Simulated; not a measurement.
Run report: C$_{2}$H$_{8}$AlFO, geometry relaxation (part 1 of 2)

- system: C$_{2}$H$_{8}$AlFO
- method: RKS PBE0-D4/def2-SVP

The input holds or restrains some coordinates. Figures and captions count atoms from 1; the log counts them from 0 in places.

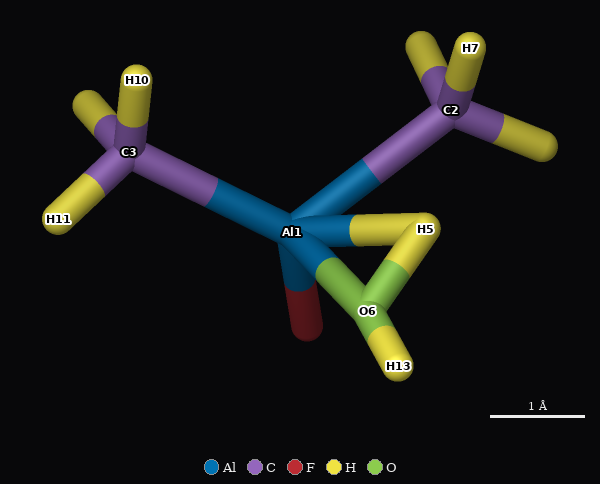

Figure 1. The structure as given in the input (stick view, seen at a tilt; atoms are numbered from 1 in the order of the input). Sticks mark near contacts.

### The input
```yaml
crystal:
  periodic: [false, false, false]
  atoms:
    - {symbol: Al, position_ang: [-0.610200, -0.288300, 0.159900]}
    - {symbol: C, position_ang: [1.402300, -0.314400, 0.882000]}
    - {symbol: C, position_ang: [-0.806400, -0.247400, -1.813300]}
    - {symbol: F, position_ang: [-1.482000, -1.353100, 1.094200]}
    - {symbol: H, position_ang: [0.297200, 0.814400, 1.102300]}
    - {symbol: O, position_ang: [-0.721600, 1.318900, 0.964700]}
    - {symbol: H, position_ang: [2.149600, 0.397200, 0.522000]}
    - {symbol: H, position_ang: [1.576300, -0.453100, 1.953700]}
    - {symbol: H, position_ang: [1.702300, -1.269300, 0.439100]}
    - {symbol: H, position_ang: [-0.048300, 0.362500, -2.309400]}
    - {symbol: H, position_ang: [-1.775800, 0.137400, -2.142000]}
    - {symbol: H, position_ang: [-0.724800, -1.250200, -2.238200]}
    - {symbol: H, position_ang: [-0.958600, 2.145400, 1.384900]}
basis:
  gaussian: {orbitals: def2-SVP}
hamiltonian: {xc: pbe0, dispersion: d4}
relax: {f_tol: 0.04, max_steps: 150, escape_saddle: false, constraints: [{distance: [0, 5]}, {distance: [1, 4]}, {distance: [0, 1]}, {distance: [4, 5]}]}
```

Hardware: 8 threads of Arm Neoverse V1, 23 GiB of memory available, shared host.

Command:
```bash
dft run in.yaml --threads 8 --pin off --events-out ev --progress --plain --max-ram 19148MiB
```

### Log
```
Functional definition: PBE0
  name "PBE0"
  cite "Adamo & Barone, J. Chem. Phys. 110, 6158 (1999) doi:10.1063/1.478522"
  cite "Perdew, Burke & Ernzerhof, Phys. Rev. Lett. 77, 3865 (1996) doi:10.1103/PhysRevLett.77.3865"
  parent pbe
  parameter a = 0.25
  parameter kappa = 0.804
  parameter beta = 0.06672455060314922
  exchange = (1 - a)*pbe_x(kappa = kappa, mu = beta*pi^2/3) + a*exact_x
  correlation = pbe_c(beta = beta)
1209 factors; integrals over basis functions are off by at most 4.0e-4 eV
mean field evaluation 1: about -13538.4296 eV, gradient 7.4e1 eV
mean field evaluation 2: about -13534.7008 eV, gradient 8.5e1 eV
mean field evaluation 4: about -13549.6421 eV, gradient 2.5e0 eV
mean field evaluation 8: about -13549.6727 eV, gradient 9.9e-2 eV
mean field -13549.67274174 eV, -497.9412889608 hartree, gradient 5.8e-5 eV, S^2 0.000000; 0 other end points of the search recorded, 0 dependent functions left out
the calculation of the forces begins
reference -13549.67277358 eV, -497.9412901308 hartree; 25, 25 occupied and 89, 89 virtual orbitals, 1209 factors
relax step   1: F+E_penalty+E_count = -13549.85722574 eV  Δ(F+E_penalty+E_count) = +0.000e0 eV  max|allowed force component| = 1.101e0 eV/Å  Δτ_max = 0.0000 Å  (25 SCF iters, accepted)
  distance Al 0 - O 5 held at 1.800890 Å   reaction = -1.0413e0 eV/Å
  distance C 1 - H 4 held at 1.594982 Å   reaction = +6.1993e-1 eV/Å
  distance Al 0 - C 1 held at 2.138286 Å   reaction = -6.1196e-2 eV/Å
  distance H 4 - O 5 held at 1.145167 Å   reaction = +8.9402e-1 eV/Å
these checks for a lower state are left out or cut short: starts, cluster_reference, orbital_swaps, neighbouring_geometries, increment
1209 factors; integrals over basis functions are off by at most 4.0e-4 eV
mean field evaluation 16: about -13549.7260 eV, gradient 5.2e0 eV
mean field -13549.82493399 eV, -497.9468819230 hartree, gradient 8.9e-6 eV, S^2 0.000000; 0 other end points of the search recorded, 0 dependent functions left out
[... from here on the field's lines of each further geometry are left out, up to the last ...]
relax step   2: F+E_penalty+E_count = -13550.01062321 eV  Δ(F+E_penalty+E_count) = -1.534e-1 eV  max|allowed force component| = 3.517e-1 eV/Å  Δτ_max = 0.1512 Å  (28 SCF iters, accepted)
relax step   3: F+E_penalty+E_count = -13550.03490734 eV  Δ(F+E_penalty+E_count) = -2.428e-2 eV  max|allowed force component| = 2.085e-1 eV/Å  Δτ_max = 0.0543 Å  (27 SCF iters, accepted)
relax step   4: F+E_penalty+E_count = -13550.04987856 eV  Δ(F+E_penalty+E_count) = -1.497e-2 eV  max|allowed force component| = 2.300e-1 eV/Å  Δτ_max = 0.0462 Å  (28 SCF iters, accepted)
relax step   5: F+E_penalty+E_count = -13550.04167354 eV  Δ(F+E_penalty+E_count) = +8.205e-3 eV  max|allowed force component| = 1.255e0 eV/Å  Δτ_max = 0.1526 Å  (27 SCF iters, rejected (line search))
relax step   6: F+E_penalty+E_count = -13550.06954991 eV  Δ(F+E_penalty+E_count) = -1.967e-2 eV  max|allowed force component| = 2.687e-1 eV/Å  Δτ_max = 0.0763 Å  (28 SCF iters, accepted)
relax step   7: F+E_penalty+E_count = -13550.08240332 eV  Δ(F+E_penalty+E_count) = -1.285e-2 eV  max|allowed force component| = 8.172e-1 eV/Å  Δτ_max = 0.0976 Å  (29 SCF iters, accepted)
relax step   8: F+E_penalty+E_count = -13550.11200219 eV  Δ(F+E_penalty+E_count) = -2.960e-2 eV  max|allowed force component| = 4.886e-1 eV/Å  Δτ_max = 0.1500 Å  (27 SCF iters, accepted)
relax step   9: F+E_penalty+E_count = -13550.13299489 eV  Δ(F+E_penalty+E_count) = -2.099e-2 eV  max|allowed force component| = 2.611e-1 eV/Å  Δτ_max = 0.0983 Å  (27 SCF iters, accepted)
relax step  10: F+E_penalty+E_count = -13550.13738582 eV  Δ(F+E_penalty+E_count) = -4.391e-3 eV  max|allowed force component| = 5.496e-1 eV/Å  Δτ_max = 0.1365 Å  (28 SCF iters, accepted)
relax step  11: F+E_penalty+E_count = -13550.14206967 eV  Δ(F+E_penalty+E_count) = -4.684e-3 eV  max|allowed force component| = 2.690e-1 eV/Å  Δτ_max = 0.0606 Å  (28 SCF iters, accepted)
relax step  12: F+E_penalty+E_count = -13550.14503970 eV  Δ(F+E_penalty+E_count) = -2.970e-3 eV  max|allowed force component| = 2.134e-1 eV/Å  Δτ_max = 0.2000 Å  (26 SCF iters, accepted)
relax step  13: F+E_penalty+E_count = -13550.14245155 eV  Δ(F+E_penalty+E_count) = +2.588e-3 eV  max|allowed force component| = 4.814e-1 eV/Å  Δτ_max = 0.0365 Å  (29 SCF iters, rejected (line search))
relax step  14: F+E_penalty+E_count = -13550.15188062 eV  Δ(F+E_penalty+E_count) = -6.841e-3 eV  max|allowed force component| = 6.310e-2 eV/Å  Δτ_max = 0.0178 Å  (28 SCF iters, accepted)
relax step  15: F+E_penalty+E_count = -13550.15491611 eV  Δ(F+E_penalty+E_count) = -3.035e-3 eV  max|allowed force component| = 1.918e-1 eV/Å  Δτ_max = 0.0999 Å  (28 SCF iters, accepted)
relax step  16: F+E_penalty+E_count = -13550.15565436 eV  Δ(F+E_penalty+E_count) = -7.383e-4 eV  max|allowed force component| = 3.049e-1 eV/Å  Δτ_max = 0.1145 Å  (28 SCF iters, accepted)
relax step  17: F+E_penalty+E_count = -13550.15942588 eV  Δ(F+E_penalty+E_count) = -3.772e-3 eV  max|allowed force component| = 1.269e-1 eV/Å  Δτ_max = 0.0124 Å  (28 SCF iters, accepted)
relax step  18: F+E_penalty+E_count = -13550.16201281 eV  Δ(F+E_penalty+E_count) = -2.587e-3 eV  max|allowed force component| = 5.107e-2 eV/Å  Δτ_max = 0.0919 Å  (28 SCF iters, accepted)
relax step  19: F+E_penalty+E_count = -13550.16454005 eV  Δ(F+E_penalty+E_count) = -2.527e-3 eV  max|allowed force component| = 2.790e-2 eV/Å  Δτ_max = 0.0929 Å  (27 SCF iters, accepted)
relax step  20: F+E_penalty+E_count = -13550.15943296 eV  Δ(F+E_penalty+E_count) = +5.107e-3 eV  max|allowed force component| = 3.465e-1 eV/Å  Δτ_max = 0.1370 Å  (27 SCF iters, rejected (line search))
relax step  21: F+E_penalty+E_count = -13550.16522773 eV  Δ(F+E_penalty+E_count) = -6.877e-4 eV  max|allowed force component| = 6.663e-2 eV/Å  Δτ_max = 0.0507 Å  (27 SCF iters, accepted)
relax step  22: F+E_penalty+E_count = -13550.16547003 eV  Δ(F+E_penalty+E_count) = -2.423e-4 eV  max|allowed force component| = 5.341e-2 eV/Å  Δτ_max = 0.0163 Å  (28 SCF iters, accepted)
the calculation of the forces begins
reference -13549.98003493 eV, -497.9525817772 hartree; 25, 25 occupied and 89, 89 virtual orbitals, 1209 factors
relax step  23: F+E_penalty+E_count = -13550.16580766 eV  Δ(F+E_penalty+E_count) = -3.376e-4 eV  max|allowed force component| = 2.060e-2 eV/Å  Δτ_max = 0.0327 Å  (27 SCF iters, accepted)
```

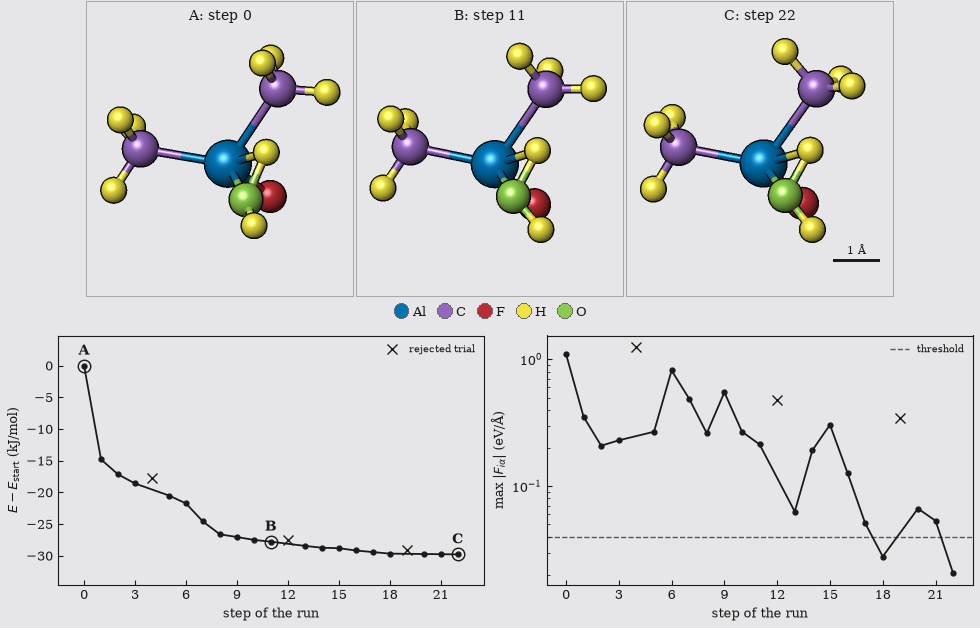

Figure 2. Frames of the restrained relaxation (ball-and-stick view, seen at a tilt) above the curves, on which the letters mark them (the first geometry is step 0 here and step 1 in the log).

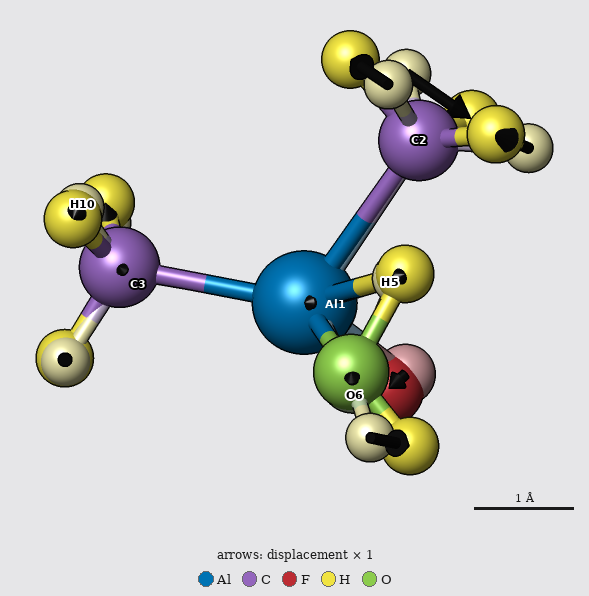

Figure 3. Start (faint) and end (solid) with the displacements as black arrows, at true length (ball-and-stick view, seen at a tilt). The two geometries are laid on each other by the best rigid fit. The largest moves after the best rigid fit, 0.82 Å, are those of H7 and H9. Largest moves by element: H 0.82 Å, F 0.25 Å, O 0.14 Å, Al 0.12 Å, C 0.09 Å. Among the contacts that change: Al1–H5 1.711 → 1.840 Å, Al1–C3 1.983 → 1.940 Å, Al1–F4 1.663 → 1.685 Å, C2–H8 1.095 → 1.109 Å. Among the angles that change: Al1–O6–H13 169.2° → 122.1°, Al1–C2–H7 121.6° → 106.9°, Al1–C2–H8 118.8° → 131.0°. Over 22 geometry steps the energy falls by 29.8 kJ/mol. Largest force component left free by the constraints: 1.1 eV/Å at the start, 0.021 eV/Å at the end. The line search rejected the trial steps at points 4, 12, 19 (counted from 0) and went back. (Atoms are counted from 1 in the order of the input.)

```
  distance Al 0 - O 5 held at 1.800890 Å   reaction = -1.4994e0 eV/Å
  distance C 1 - H 4 held at 1.594982 Å   reaction = -8.5984e-3 eV/Å
  distance Al 0 - C 1 held at 2.138286 Å   reaction = +4.1304e-1 eV/Å
  distance H 4 - O 5 held at 1.145167 Å   reaction = +6.4884e-1 eV/Å
1209 factors; integrals over basis functions are off by at most 5.4e-4 eV
mean field -13549.98000364 eV, -497.9525806276 hartree, gradient 7.2e-6 eV, S^2 0.000000; 1 other end points of the search recorded, 0 dependent functions left out
the calculation of the forces begins
reference -13549.98003493 eV, -497.9525817772 hartree; 25, 25 occupied and 89, 89 virtual orbitals, 1209 factors
Total energy: -13550.16583894 eV, -497.9594099487 hartree
Atom 0 at    -0.598912    -0.196095     0.073219 Å, force     0.398298    -1.336715    -0.571524 eV/Å
Atom 1 at     1.384335    -0.321676     0.862665 Å, force    -0.377855     0.010819    -0.139553 eV/Å
Atom 2 at    -0.743757    -0.175048    -1.860896 Å, force    -0.000068    -0.000204    -0.002354 eV/Å
Atom 3 at    -1.636353    -1.182634     0.962627 Å, force     0.002929     0.001403    -0.001267 eV/Å
Atom 4 at     0.387789     0.878545     1.194828 Å, force    -0.566735     0.293069    -0.147216 eV/Å
Atom 5 at    -0.608551     1.382376     0.940134 Å, force     0.556450     1.027470     0.869135 eV/Å
Atom 6 at     2.076107    -0.225069     0.009881 Å, force    -0.012187    -0.003004     0.016390 eV/Å
Atom 7 at     1.866052     0.212299     1.706279 Å, force    -0.001506    -0.013043    -0.018837 eV/Å
Atom 8 at     1.366540    -1.376832     1.189010 Å, force     0.006996     0.020595    -0.005376 eV/Å
Atom 9 at    -0.087886     0.581929    -2.321059 Å, force    -0.002756    -0.002025     0.002612 eV/Å
Atom 10 at    -1.776477     0.037190    -2.184020 Å, force    -0.000005    -0.000862    -0.002608 eV/Å
Atom 11 at    -0.467656    -1.152936    -2.289644 Å, force    -0.001186     0.002951     0.000929 eV/Å
Atom 12 at    -1.161232     1.537951     1.716874 Å, force    -0.002374    -0.000454    -0.000331 eV/Å
Dipole moment:     0.211765     0.449546     0.264955 e Å
```

### Trajectory as extended XYZ (Å, eV, eV/Å), 17 of the 23 frames kept, from step=1 to step=23
```
13
Properties=species:S:1:pos:R:3:forces:R:3 step=1 energy=-13549.85723
Al   -0.6102   -0.2883    0.1599   -0.0392  -1.0222  -1.5873
C     1.4023   -0.3144    0.8820   -0.8075   0.5602   0.0984
C    -0.8064   -0.2474   -1.8133    0.0269  -0.0968   0.7285
F    -1.4820   -1.3531    1.0942   -0.2932  -0.3853   0.1574
H     0.2972    0.8144    1.1023    0.3297   1.0235   0.6252
O    -0.7216    1.3189    0.9647    0.8353   0.0858   0.2031
H     2.1496    0.3972    0.5220    0.1850   0.2715  -0.1677
H     1.5763   -0.4531    1.9537   -0.0259  -0.0155   0.3144
H     1.7023   -1.2693    0.4391   -0.2264  -0.3388  -0.3096
H    -0.0483    0.3625   -2.3094    0.3074   0.2295  -0.0512
H    -1.7758    0.1374   -2.1420   -0.3347   0.1384   0.0364
H    -0.7248   -1.2502   -2.2382    0.0551  -0.3853  -0.0958
H    -0.9586    2.1454    1.3849   -0.0125  -0.0651   0.0482
13
Properties=species:S:1:pos:R:3:forces:R:3 step=2 energy=-13550.01062
Al   -0.6103   -0.2875    0.1494    0.2392  -0.7735  -0.7215
C     1.3966   -0.2832    0.8871   -0.5177   0.0791  -0.1157
C    -0.7900   -0.2637   -1.7974    0.0500  -0.0445   0.2428
F    -1.4979   -1.3767    1.0530   -0.1559  -0.2247   0.0936
H     0.3375    0.8812    1.1450   -0.2344   0.3423   0.0757
O    -0.7092    1.3119    0.9712    0.8506   0.5754   0.4988
H     2.1738    0.3912    0.4926   -0.0019  -0.0318  -0.0572
H     1.6022   -0.4681    1.9544   -0.0192  -0.0468  -0.0280
H     1.5645   -1.2598    0.3776   -0.0377   0.1978   0.0893
H    -0.0280    0.3733   -2.2715    0.0397   0.0443  -0.0252
H    -1.7758    0.1147   -2.1094   -0.0618   0.0232   0.0007
H    -0.6857   -1.2730   -2.2247    0.0065  -0.0546  -0.0137
H    -0.9778    2.1396    1.3726   -0.1578  -0.0862  -0.0396
13
Properties=species:S:1:pos:R:3:forces:R:3 step=4 energy=-13550.04988
Al   -0.6162   -0.2749    0.1479    0.3315  -0.7973  -0.2816
C     1.3908   -0.2731    0.8856   -0.4255   0.0776  -0.1071
C    -0.7800   -0.2698   -1.7864    0.0119  -0.0017  -0.0079
F    -1.5325   -1.3710    1.0305   -0.0195  -0.0215   0.0194
H     0.3803    0.9266    1.1750   -0.5483   0.0668  -0.1975
O    -0.6699    1.3305    0.9622    0.7224   0.9026   0.6518
H     2.1808    0.3726    0.4682   -0.0041  -0.0106   0.0117
H     1.6178   -0.4947    1.9409    0.0087   0.0031  -0.0125
H     1.5171   -1.2408    0.3572    0.0112   0.0179   0.0149
H    -0.0282    0.3802   -2.2643   -0.0142  -0.0082  -0.0033
H    -1.7745    0.0852   -2.1061    0.0077  -0.0074  -0.0001
H    -0.6534   -1.2837   -2.2012   -0.0012   0.0087  -0.0028
H    -1.0321    2.1128    1.3904   -0.0807  -0.2300  -0.0851
```

The PBE0-D4/def2-SVP run behind this (13 atoms in its input) took 28 s on 8 threads of Arm Neoverse V1. The machine was shared, and the program was a development build.
